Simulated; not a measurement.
## The ZnSe/CdSe superlattice along [001]: levels across the interface

Aim: core levels and layer-resolved states across the ZnSe/CdSe superlattice along [001]. Spin–orbit coupling is left out of the bands throughout.

Calculated with an electronic-structure code; DFT, LDA, plane-wave PAW, default files, scalar-relativistic.

## 1. The starting structure

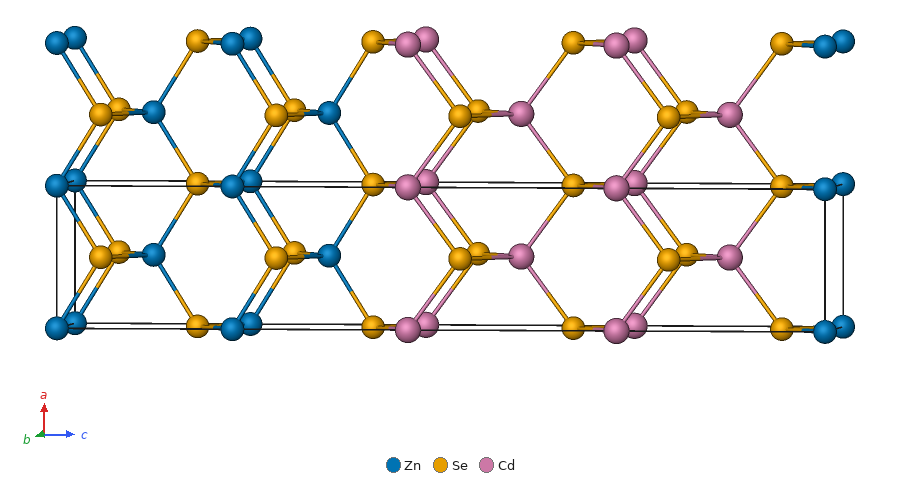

Start, viewed from the side, with the c axis across the page; zinc blue, selenium orange, cadmium pink. 2×1×1 cells are drawn. Some periodic images of atoms are drawn too.

The cell holds 16 atoms: 4 Zn, 8 Se and 4 Cd. Cell: a = 4.258 Å, b = 4.258 Å, c = 23.096 Å, α = 90.0°, β = 90.0°, γ = 90.0°. It derives from ZnSe and CdSe. How the cell was made: superlattice; lower half ZnSe; upper half CdSe; 8 atomic planes a side; in-plane lattice 6.0223 Å as the cubic edge; in-plane lattice (Å): 6.0223. The structure's axis is c.

## 2. Relaxation

Atoms near a foreign or missing neighbour move off the ideal sites, so they are relaxed first.

Input file input.yaml:

```yaml
crystal:
  lattice:
    - [4.2584139752, 0.0, 0.0]
    - [0.0, 4.2584139752, 0.0]
    - [0.0, 0.0, 23.0960481575]
  atoms:
    - { symbol: Zn, position: [0.0, 0.0, 0.0] }
    - { symbol: Se, position: [0.5, 0.0, 0.057124735] }
    - { symbol: Zn, position: [0.5, 0.5, 0.11424947] }
    - { symbol: Se, position: [0.0, 0.5, 0.171374205] }
    - { symbol: Zn, position: [0.0, 0.0, 0.22849894] }
    - { symbol: Se, position: [0.5, 0.0, 0.285623675] }
    - { symbol: Zn, position: [0.5, 0.5, 0.34274841] }
    - { symbol: Se, position: [0.0, 0.5, 0.399873145] }
    - { symbol: Cd, position: [0.0, 0.0, 0.45699788] }
    - { symbol: Se, position: [0.5, 0.0, 0.524873145] }
    - { symbol: Cd, position: [0.5, 0.5, 0.59274841] }
    - { symbol: Se, position: [0.0, 0.5, 0.660623675] }
    - { symbol: Cd, position: [0.0, 0.0, 0.72849894] }
    - { symbol: Se, position: [0.5, 0.0, 0.796374205] }
    - { symbol: Cd, position: [0.5, 0.5, 0.86424947] }
    - { symbol: Se, position: [0.0, 0.5, 0.932124735] }
kpoints:
  mp_grid: { grid: [6, 6, 1] }
scf:
  occupations: { method: fermi_dirac, width: 0.02 }
  n_extra_bands: 16
hamiltonian:
  xc: lda
  pseudopotentials: { kind: paw }
output:
  forces: true
relax:
  f_tol: 0.03
  max_steps: 40
  cell: { fix: [a, b, angles] }
```

Run with:

```console
$ dft run input.yaml --threads 3 --pin off --max-ram 8192MiB --backend cpu --events-out ev --progress --plain --runs-dir out
```

Numbers of over 12 decimals in the logs are rounded to 6 here.

What it wrote:

```text
scf.n_extra_bands = 16 over 128 filled bands (N_el = 256.0): the run solves 144 bands
Engine: dft, x86_64-unknown-linux-gnu
Pseudopotentials: kind: paw
Pseudopotential: Zn, paw, valence charge 12, recommended cutoff 420 eV (normal), Zn.paw
Pseudopotential: Se, paw, valence charge 16, recommended cutoff 420 eV (normal), Se.paw
Pseudopotential: Cd, paw, valence charge 20, recommended cutoff 420 eV (normal), Cd.paw
Functional definition: SPW92
  exchange = slater_x
  correlation = pw_c
Crystal: 16 atoms, lattice volume = 418.826 Å³
Basis set: ecut = 420 eV, 8141 PW (Γ)
Bands: 144, of which v1, the nominal top of the filled ones, is band 128 counted from 1 (127 counted from 0)
Symmetry: 4 space group operations
Space group: Pmm2 (ITA 25), of the structure as read, at distance tolerance 7.5e-5 Å
k-points: 16 of 36
Non-local potential: Zn, projectors of the file, l = 0: 2, l = 1: 2, l = 2: 3, l = 3: 1
Non-local potential: Se, projectors of the file, l = 0: 2, l = 1: 2, l = 2: 3, l = 3: 1
Non-local potential: Cd, projectors of the file, l = 0: 3, l = 1: 2, l = 2: 2, l = 3: 1
PAW form: soft (Blöchl's): semilocal exchange-correlation on the pseudo side does not see the compensation charge
PAW frozen core: Zn, regenerated for the run's functional, and the local potential with it (the file was generated under x = pbe(κ = 0.804, μ = 0.219515), c = pbe(β = 0.066725))
PAW frozen core: Se, regenerated for the run's functional, and the local potential with it (the file was generated under x = pbe(κ = 0.804, μ = 0.219515), c = pbe(β = 0.066725))
PAW frozen core: Cd, regenerated for the run's functional, and the local potential with it (the file was generated under x = pbe(κ = 0.804, μ = 0.219515), c = pbe(β = 0.066725))
PAW one-centre angular grid: Zn, 590 points (default); XC on 64 Gauss nodes
PAW one-centre angular grid: Se, 590 points (default); XC on 64 Gauss nodes
PAW one-centre angular grid: Cd, 590 points (default); XC on 64 Gauss nodes
Initial density: superposition of atomic densities (neutral atoms: chi_scale 0, normalization atom), corrected by the library's trained network
Initial wavefunctions: pseudopotential atomic-orbital guess
Functional: x = slater, c = lda
SCF iter   1: F=—  HF=-88531.391449 eV  |F-HF|=—  |Δ(HF+E_count)|=         —  Δρ=6.35e-3  dr2=1.31e-1  ethr=1.77e-3  ⟨swp⟩=6.0  Hψ=8093  notcnv=0
preconditioner: auto → Resta (q_TF=auto, 2.513 Å⁻¹)  ε∞=5.6  [insulator: Δε(μ)=0.349 eV  Ē_g=10.182 eV  σ=0.020 eV  W_gap=1.00  n_scr=122 (ndim 8)  ℏωp=21.8 eV  f_vac=0.170  D(μ)=0.00/eV (n_scr^D=0)  ε∞_Penn≈5.6]
SCF iter   2: F=—  HF=-88531.359242 eV  |F-HF|=—  |Δ(HF+E_count)|=   3.22e-2  Δρ=2.76e-3  dr2=2.75e-2  ethr=5.11e-5  ⟨swp⟩=2.0  Hψ=3882  notcnv=0  defer=134
SCF iter   3: F=—  HF=-88531.354104 eV  |F-HF|=—  |Δ(HF+E_count)|=   5.14e-3  Δρ=1.30e-3  dr2=5.09e-3  ethr=1.07e-5  ⟨swp⟩=2.0  Hψ=2996  notcnv=0  defer=134
SCF iter   4: F=—  HF=-88531.353400 eV  |F-HF|=—  |Δ(HF+E_count)|=   7.04e-4  Δρ=5.41e-4  dr2=9.71e-4  ethr=1.99e-6  ⟨swp⟩=2.0  Hψ=2933  notcnv=0  defer=134
SCF iter   5: F=—  HF=-88531.353078 eV  |F-HF|=—  |Δ(HF+E_count)|=   3.21e-4  Δρ=1.68e-4  dr2=1.36e-4  ethr=3.79e-7  ⟨swp⟩=2.0  Hψ=2858  notcnv=0  defer=134
SCF iter   6: F=—  HF=-88531.353226 eV  |F-HF|=—  |Δ(HF+E_count)|=   1.47e-4  Δρ=4.29e-5  dr2=1.16e-5  ethr=5.31e-8  ⟨swp⟩=2.0  Hψ=2551  notcnv=0  defer=134
SCF iter   7: F=—  HF=-88531.353146 eV  |F-HF|=—  |Δ(HF+E_count)|=   7.99e-5  Δρ=2.04e-5  dr2=1.90e-6  ethr=4.54e-9  ⟨swp⟩=2.0  Hψ=3962  notcnv=0  defer=134
SCF iter   8: F=—  HF=-88531.353147 eV  |F-HF|=—  |Δ(HF+E_count)|=   7.86e-7  Δρ=1.37e-5  dr2=4.83e-7  ethr=7.44e-10  ⟨swp⟩=2.0  Hψ=3194  notcnv=0  defer=134
SCF iter   9: F=-88531.353146 eV  HF=-88531.353146 eV  |F-HF|=1.25e-9  |Δ(HF+E_count)|=   2.14e-7  Δρ=4.33e-6  dr2=5.39e-8  ethr=3.91e-11  ⟨swp⟩=3.0  Hψ=8679  notcnv=0
SCF 1 converged in 9 iterations: F = -88531.353146 eV  dr2 = 5.39e-8
  greatest PAW one-centre occupation: 1.000 electrons in one spin orbital (limit 2), on the Cd atom at site 8 (counted from 0), in its partial waves of l = 0
relax step   1: F+E_penalty+E_count = -88531.35314637 eV  Δ(F+E_penalty+E_count) = +0.000e0 eV  max|allowed force component| = 1.114e0 eV/Å  Δτ_max = 0.0000 Å  P = -3.911 GPa  Ω = 418.826 Å³  fix = [a, b, alpha, beta, gamma]  reactions: a -4.647, b -3.966 GPa  (9 SCF iters, dr2 threshold 1.00e-7 eV, accepted)
Crystal: 16 atoms, lattice volume = 398.428 Å³
Basis set: ecut = 420 eV, 7753 PW (Γ)
Initial density: handed on by an earlier stage of this run
Initial wavefunctions: those handed on with the density
iter 1 solved again at ethr=1.71e-4 eV; its pass at ethr=3.10e-3 eV (dr2=4.39e-1 eV) is discarded
SCF iter   1: F=—  HF=-88531.979785 eV  |F-HF|=—  |Δ(HF+E_count)|=         —  Δρ=1.21e-2  dr2=4.46e-1  ethr=1.71e-4  ⟨swp⟩=2.1  Hψ=13275  notcnv=0
preconditioner: auto → Resta (q_TF=auto, 2.534 Å⁻¹)  ε∞=5.6  [insulator: Δε(μ)=0.492 eV  Ē_g=10.456 eV  σ=0.020 eV  W_gap=1.00  n_scr=120 (ndim 8)  ℏωp=22.3 eV  f_vac=0.139  D(μ)=0.00/eV (n_scr^D=0)  ε∞_Penn≈5.6]
SCF iter   2: F=—  HF=-88531.845849 eV  |F-HF|=—  |Δ(HF+E_count)|=   1.34e-1  Δρ=5.71e-3  dr2=8.12e-2  ethr=1.71e-4  ⟨swp⟩=3.7  Hψ=3792  notcnv=0  defer=2
SCF iter   3: F=—  HF=-88531.822524 eV  |F-HF|=—  |Δ(HF+E_count)|=   2.33e-2  Δρ=1.08e-3  dr2=4.12e-3  ethr=3.17e-5  ⟨swp⟩=3.0  Hψ=4723  notcnv=0  defer=133
SCF iter   4: F=—  HF=-88531.823046 eV  |F-HF|=—  |Δ(HF+E_count)|=   5.22e-4  Δρ=8.10e-4  dr2=1.84e-3  ethr=1.61e-6  ⟨swp⟩=3.0  Hψ=4311  notcnv=0  defer=133
SCF iter   5: F=—  HF=-88531.822423 eV  |F-HF|=—  |Δ(HF+E_count)|=   6.23e-4  Δρ=2.26e-4  dr2=2.34e-4  ethr=7.19e-7  ⟨swp⟩=3.0  Hψ=3660  notcnv=0  defer=133
SCF iter   6: F=—  HF=-88531.822266 eV  |F-HF|=—  |Δ(HF+E_count)|=   1.56e-4  Δρ=7.66e-5  dr2=3.64e-5  ethr=9.15e-8  ⟨swp⟩=2.0  Hψ=3916  notcnv=0  defer=133
SCF iter   7: F=—  HF=-88531.822272 eV  |F-HF|=—  |Δ(HF+E_count)|=   5.58e-6  Δρ=2.65e-5  dr2=4.30e-6  ethr=1.42e-8  ⟨swp⟩=2.0  Hψ=4043  notcnv=0  defer=133
SCF iter   8: F=-88531.822272 eV  HF=-88531.822272 eV  |F-HF|=2.51e-7  |Δ(HF+E_count)|=   1.83e-7  Δρ=1.14e-5  dr2=5.47e-7  ethr=6.25e-10  ⟨swp⟩=5.0  Hψ=10261  notcnv=0
SCF 2 converged in 8 iterations: F = -88531.822272 eV  dr2 = 5.47e-7
  greatest PAW one-centre occupation: 1.000 electrons in one spin orbital (limit 2), on the Cd atom at site 10 (counted from 0), in its partial waves of l = 0
[...]
SCF iter   2: F=—  HF=-88531.839916 eV  |F-HF|=—  |Δ(HF+E_count)|=   1.85e-2  Δρ=2.27e-3  dr2=1.15e-2  ethr=2.04e-5  ⟨swp⟩=3.2  Hψ=3552  notcnv=0
SCF iter   3: F=—  HF=-88531.836740 eV  |F-HF|=—  |Δ(HF+E_count)|=   3.18e-3  Δρ=4.23e-4  dr2=5.08e-4  ethr=4.49e-6  ⟨swp⟩=2.9  Hψ=4548  notcnv=0
SCF iter   4: F=—  HF=-88531.836704 eV  |F-HF|=—  |Δ(HF+E_count)|=   3.61e-5  Δρ=3.04e-4  dr2=2.35e-4  ethr=1.98e-7  ⟨swp⟩=3.0  Hψ=4176  notcnv=0
SCF iter   5: F=—  HF=-88531.836597 eV  |F-HF|=—  |Δ(HF+E_count)|=   1.07e-4  Δρ=6.70e-5  dr2=1.77e-5  ethr=9.17e-8  ⟨swp⟩=2.9  Hψ=3841  notcnv=0
SCF iter   6: F=—  HF=-88531.836595 eV  |F-HF|=—  |Δ(HF+E_count)|=   2.98e-6  Δρ=2.57e-5  dr2=3.38e-6  ethr=6.91e-9  ⟨swp⟩=2.1  Hψ=4077  notcnv=0
SCF iter   7: F=-88531.836594 eV  HF=-88531.836594 eV  |F-HF|=4.79e-7  |Δ(HF+E_count)|=   1.74e-7  Δρ=9.95e-6  dr2=5.30e-7  ethr=4.97e-10  ⟨swp⟩=5.0  Hψ=9962  notcnv=0
SCF 3 converged in 7 iterations: F = -88531.836594 eV  dr2 = 5.30e-7
  greatest PAW one-centre occupation: 1.000 electrons in one spin orbital (limit 2), on the Cd atom at site 14 (counted from 0), in its partial waves of l = 0
relax step   3: F+E_penalty+E_count = -88531.83659385 eV  Δ(F+E_penalty+E_count) = -1.432e-2 eV  max|allowed force component| = 3.249e-2 eV/Å  Δτ_max = 0.0602 Å  P = -1.668 GPa  Ω = 397.221 Å³  energy of the carried Pulay correction = +4.107e-3 eV  fix = [a, b, alpha, beta, gamma]  reactions: a -2.523, b -2.479 GPa  (7 SCF iters, dr2 threshold 1.27e-6 eV, accepted)
[...]
relax step   4: F+E_penalty+E_count = -88531.83681862 eV  Δ(F+E_penalty+E_count) = -2.248e-4 eV  max|allowed force component| = 3.963e-3 eV/Å  Δτ_max = 0.0065 Å  P = -1.670 GPa  Ω = 397.254 Å³  energy of the carried Pulay correction = +4.100e-3 eV  fix = [a, b, alpha, beta, gamma]  reactions: a -2.514, b -2.494 GPa  (6 SCF iters, dr2 threshold 6.60e-8 eV, accepted)
Initial wavefunctions: pseudopotential atomic-orbital guess (no wavefunctions were taken with the density)
iter 1 solved again at ethr=6.05e-8 eV; its pass at ethr=3.10e-3 eV (dr2=1.55e-4 eV) is discarded
SCF iter   1: F=—  HF=-88531.832986 eV  |F-HF|=—  |Δ(HF+E_count)|=         —  Δρ=7.55e-5  dr2=3.66e-6  ethr=6.05e-8  ⟨swp⟩=3.0  Hψ=15101  notcnv=0
preconditioner: auto → Resta (q_TF=auto, 2.536 Å⁻¹)  ε∞=5.6  [insulator: Δε(μ)=0.518 eV  Ē_g=10.424 eV  σ=0.020 eV  W_gap=1.00  n_scr=120 (ndim 8)  ℏωp=22.4 eV  f_vac=0.142  D(μ)=0.00/eV (n_scr^D=0)  ε∞_Penn≈5.6]
SCF iter   2: F=—  HF=-88531.832873 eV  |F-HF|=—  |Δ(HF+E_count)|=   1.12e-4  Δρ=5.29e-5  dr2=3.82e-6  ethr=1.43e-9  ⟨swp⟩=2.0  Hψ=4352  notcnv=0
SCF iter   3: F=—  HF=-88531.832873 eV  |F-HF|=—  |Δ(HF+E_count)|=   4.29e-8  Δρ=1.50e-5  dr2=1.96e-7  ethr=1.43e-9  ⟨swp⟩=2.0  Hψ=2887  notcnv=0
SCF iter   4: F=—  HF=-88531.832873 eV  |F-HF|=—  |Δ(HF+E_count)|=   2.83e-7  Δρ=4.49e-6  dr2=5.15e-8  ethr=7.66e-11  ⟨swp⟩=2.2  Hψ=3459  notcnv=0
SCF iter   5: F=—  HF=-88531.832873 eV  |F-HF|=—  |Δ(HF+E_count)|=   1.87e-8  Δρ=1.27e-6  dr2=2.59e-9  ethr=2.01e-11  ⟨swp⟩=2.0  Hψ=4002  notcnv=0
SCF iter   6: F=—  HF=-88531.832873 eV  |F-HF|=—  |Δ(HF+E_count)|=   5.73e-9  Δρ=4.51e-7  dr2=5.25e-10  ethr=1.01e-12  ⟨swp⟩=2.0  Hψ=4286  notcnv=0
SCF iter   7: F=-88531.832873 eV  HF=-88531.832873 eV  |F-HF|=1.46e-11  |Δ(HF+E_count)|=  1.46e-10  Δρ=1.48e-7  dr2=5.67e-11  ethr=1.00e-12  ⟨swp⟩=4.6  Hψ=8580  notcnv=0
SCF 5 converged in 7 iterations: F = -88531.832873 eV  dr2 = 5.67e-11
relax step   5: F+E_penalty+E_count = -88531.83287296 eV  Δ(F+E_penalty+E_count) = +3.946e-3 eV  max|allowed force component| = 4.352e-3 eV/Å  Δτ_max = 0.0000 Å  P = -1.670 GPa  Ω = 397.254 Å³  fix = [a, b, alpha, beta, gamma]  reactions: a -2.512, b -2.492 GPa  stress off target by 6.20e-3 GPa on what of the cell is left free  SCF on the basis re-selected at this cell (its energy is not comparable with the rows above)  (7 SCF iters)
basis re-selected at this cell: Δ(F+E_penalty+E_count) = +3.946e-3 eV, ΔP = -0.000 GPa vs the last step (what re-selecting the basis moved, of the pressure what is left beyond the Pulay correction that the steps carried, after the strain that the cell walked since its last selection, with what the two solves' SCF thresholds leave and, on support functions, any second-order correction that the steps lacked; it is no measure of the basis error at this ecutwfc). The dense FFT grid was sized anew with the basis: this SCF ran on 30×30×150 points, the steps before it on 30×30×160, so part of this shift can come from that change (see relax.cell in the input reference). [rest of the remark cut]
SCF converged after 7 iterations
Free energy (F): -88531.832873 eV
Harris-Foulkes:  -88531.832873 eV  (|F-HF|=1.46e-11)
Internal energy: -88531.832873 eV  (E = F + TS)
E sigma→0 (E₀):  -88531.832873 eV
Entropy (-TS):   -0.000000 eV (-0.000 meV/atom)
Fermi energy:    7.567295 eV
--- Per-component energies (eV) ---
  E_band       = -5114.748370
  E_kinetic    = 3503.327779
  E_local      = -43003.080064  (includes V_loc(G=0)·N_el)
  E_nonlocal   = -2081.729364
  E_hartree    = 20203.403643
  E_xc         = -2072.666389
  E_vxc        = -1887.516025  (∫ρ·V_xc dr)
  E_paw        = -37432.243320  (= ΣΔE_a)
  E_vpaw       = -2052.552241  (= ΣTr[D̂ρ^β])
  E_aug_tail   = -0.005925  (compensation charges beyond the density's cutoff)
  E_ewald      = -27675.872972
  E_core_change = 27.033739  (= ΣΔE_core)
  E_smearing   = -0.000000  (= −TS)
  E_closure    = 0.000000  (closes the sum)
  Σ components = -88531.832873   (vs F -88531.832873, Δ=0.00e0)
--- Forces (eV/Å), atoms counted from 1 ---
  atom   1  Zn     0.00000000     0.00000000     0.00366043
  atom   2  Se     0.00000000     0.00000000    -0.00205386
  atom   3  Zn     0.00000000     0.00000000     0.00226329
  atom   4  Se     0.00000000     0.00000000    -0.00233629
  atom   5  Zn     0.00000000     0.00000000     0.00133385
  atom   6  Se     0.00000000     0.00000000    -0.00216365
  atom   7  Zn     0.00000000     0.00000000     0.00242026
  atom   8  Se     0.00000000     0.00000000    -0.00215090
  atom   9  Cd     0.00000000     0.00000000     0.00345099
  atom  10  Se     0.00000000     0.00000000    -0.00231027
  atom  11  Cd     0.00000000     0.00000000     0.00342123
  atom  12  Se     0.00000000     0.00000000    -0.00382869
  atom  13  Cd     0.00000000     0.00000000     0.00238205
  atom  14  Se     0.00000000     0.00000000    -0.00314106
  atom  15  Cd     0.00000000     0.00000000     0.00343326
  atom  16  Se     0.00000000     0.00000000    -0.00435007
  max |Σ_I F_I| component: 3.06e-5 eV/Å
--- Stress (GPa, compression-positive) ---
       -2.511564       0.000000       0.000000
        0.000000      -2.492108       0.000000
        0.000000       0.000000      -0.006195
  P = ⅓ Tr σ = -1.6700 GPa (-16.700 kbar)
--- Relaxed structure (4 steps of the walk, 4 accepted, 1 SCFs on fresh bases) ---
  F+E_penalty+E_count = -88531.83287296 eV   max|allowed force component| = 4.352e-3 eV/Å   (the final SCF, on the basis selected at the relaxed cell)
  cell:  # Å, volume = 397.2538 Å³
    - [4.2584139752, 0.0, 0.0]
    - [0.0, 4.2584139752, 0.0]
    - [0.0, 0.0, 21.906464]
  atoms:
    - { symbol: Zn, position: [0.0, 0.0, -0.00424879] }
    - { symbol: Se, position: [0.5, 0.0, 0.052546] }
    - { symbol: Zn, position: [0.5, 0.5, 0.109236] }
    - { symbol: Se, position: [0.0, 0.5, 0.166015] }
    - { symbol: Zn, position: [0.0, 0.0, 0.222748] }
    - { symbol: Se, position: [0.5, 0.0, 0.279473] }
    - { symbol: Zn, position: [0.5, 0.5, 0.336212] }
    - { symbol: Se, position: [0.0, 0.5, 0.392521] }
    - { symbol: Cd, position: [0.0, 0.0, 0.461073] }
    - { symbol: Se, position: [0.5, 0.0, 0.529396] }
    - { symbol: Cd, position: [0.5, 0.5, 0.597681] }
    - { symbol: Se, position: [0.0, 0.5, 0.666019] }
    - { symbol: Cd, position: [0.0, 0.0, 0.734296] }
    - { symbol: Se, position: [0.5, 0.0, 0.802625] }
    - { symbol: Cd, position: [0.5, 0.5, 0.870891] }
    - { symbol: Se, position: [0.0, 0.5, 0.939501] }
```

Wall time 2 min (3 threads of Intel Xeon at 2.80GHz (Skylake/Cascade Lake), shared host); peak memory 1.6 GiB; 5.5 min of CPU time.

Step by step:

```
step  energy less that of the first step (eV)  largest force component (eV/Å)  pressure (GPa)  volume (Å³)
   1                                   0.0000                          1.1136           -3.91       418.83
   2                                  -0.4691                          0.1426           -1.79       398.43
   3                                  -0.4834                          0.0325           -1.67       397.22
   4                                  -0.4837                          0.0040           -1.67       397.25
  5*                                  -0.4797                          0.0044           -1.67       397.25
```

Relaxation steps marked * repeat the geometry before them on a plane-wave basis chosen anew for their cell, so energy and pressure can jump there.

The run keeps the 4 symmetry operations that it works with, so distortions that break them were not tested.

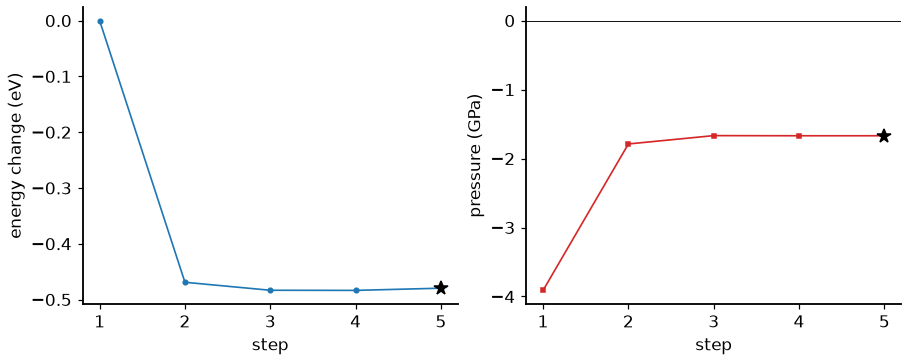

Energy and pressure along the relaxation. Stars mark steps on a basis chosen anew.

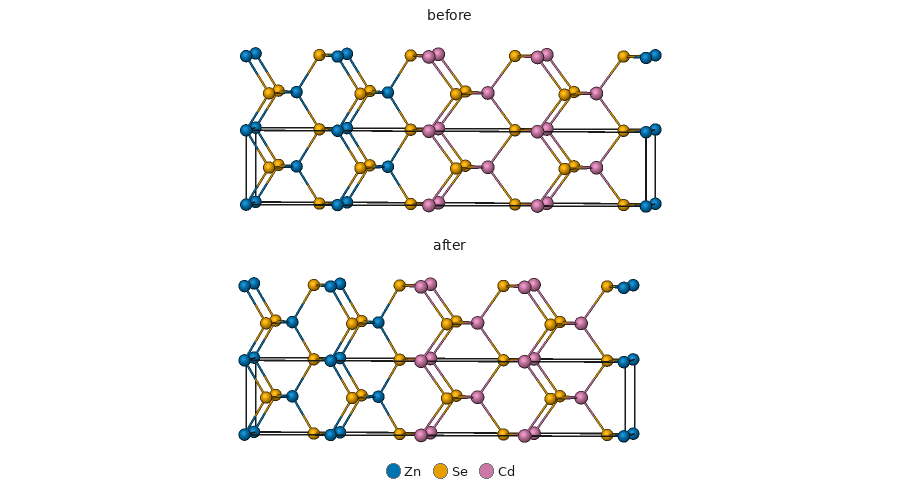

The structure before and after the relaxation, drawn at the same scale.

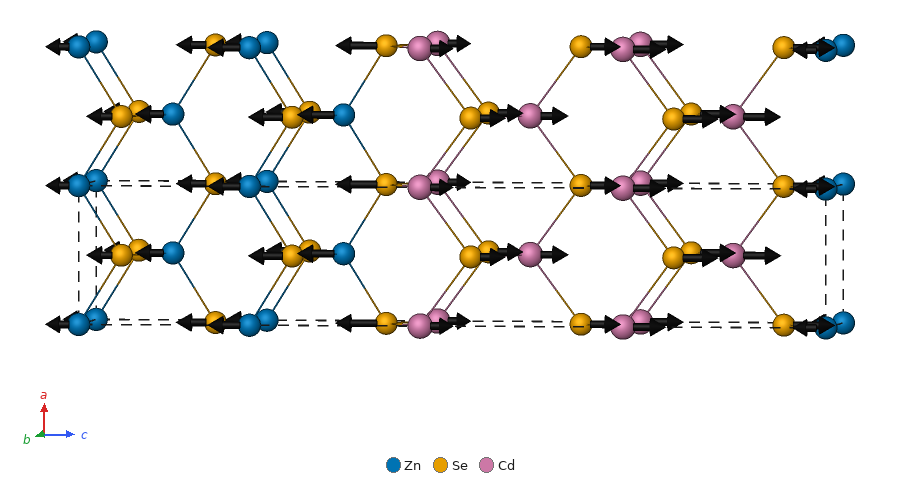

Displacements in the relaxation, exaggerated, measured against the changing cell; the longest in the cell stands for 0.16 Å. 2×1×1 cells are drawn. Some periodic images of atoms are drawn too.

| cell as run | before | after | change |
| --- | --- | --- | --- |
| a (Å) | 4.258 | 4.258 | +0.0 % |
| b (Å) | 4.258 | 4.258 | +0.0 % |
| c (Å) | 23.096 | 21.906 | -5.2 % |
| volume (Å³/atom) | 26.18 | 24.83 | -5.2 % |

The atoms that moved most (Å, as changes of fractional coordinates times the final cell):

```csv
atom,dx,dy,dz,length
Se16,0.000,0.000,0.162,0.162
Se8,0.000,0.000,-0.161,0.161
Cd15,0.000,0.000,0.145,0.145
Zn7,0.000,0.000,-0.143,0.143
Se14,0.000,0.000,0.137,0.137
Se6,0.000,0.000,-0.135,0.135
Cd13,0.000,0.000,0.127,0.127
Zn5,0.000,0.000,-0.126,0.126
```

Final coordinates:

```cif
data_structure
_symmetry_space_group_name_H-M 'P 1'
_symmetry_Int_Tables_number 1
_cell_length_a 4.2584
_cell_length_b 4.2584
_cell_length_c 21.9065
_cell_angle_alpha 90.000
_cell_angle_beta 90.000
_cell_angle_gamma 90.000
_cell_volume 397.25
loop_
_atom_site_label
_atom_site_type_symbol
_atom_site_fract_x
_atom_site_fract_y
_atom_site_fract_z
_atom_site_occupancy
Zn1 Zn 0.00000 0.00000 0.99575 1
Se2 Se 0.50000 0.00000 0.05255 1
Zn3 Zn 0.50000 0.50000 0.10924 1
Se4 Se 0.00000 0.50000 0.16601 1
Zn5 Zn 0.00000 0.00000 0.22275 1
Se6 Se 0.50000 0.00000 0.27947 1
Zn7 Zn 0.50000 0.50000 0.33621 1
Se8 Se 0.00000 0.50000 0.39252 1
Cd9 Cd 0.00000 0.00000 0.46107 1
Se10 Se 0.50000 0.00000 0.52940 1
Cd11 Cd 0.50000 0.50000 0.59768 1
Se12 Se 0.00000 0.50000 0.66602 1
Cd13 Cd 0.00000 0.00000 0.73430 1
Se14 Se 0.50000 0.00000 0.80262 1
Cd15 Cd 0.50000 0.50000 0.87089 1
Se16 Se 0.00000 0.50000 0.93950 1
```

This step gave:

- free energy: -88531.8329 eV
- Fermi energy: 7.567 eV
- gap by band count: 0.5182 eV
- symmetry operations: 4
- pressure: -1.670 GPa

The relaxation ends with a largest force component of 0.0044 eV/Å.

(Part 1 of 3 ends here.)

[Logs are printed without paths, hosts, clocks, repeated set-up lines and the standing remarks that a program may print on its own settings, such as how far it seeks lower states.]

[Hosts, paths, dates, database ids (printed as entryN), source tags and the programs' standing remarks are cut or masked in the printed files.]

[Maps of the electrostatic potential energy from the program leave out the sawtooth potential of an applied field or a dipole correction, so their vacuum need not be flat; work functions include it.]
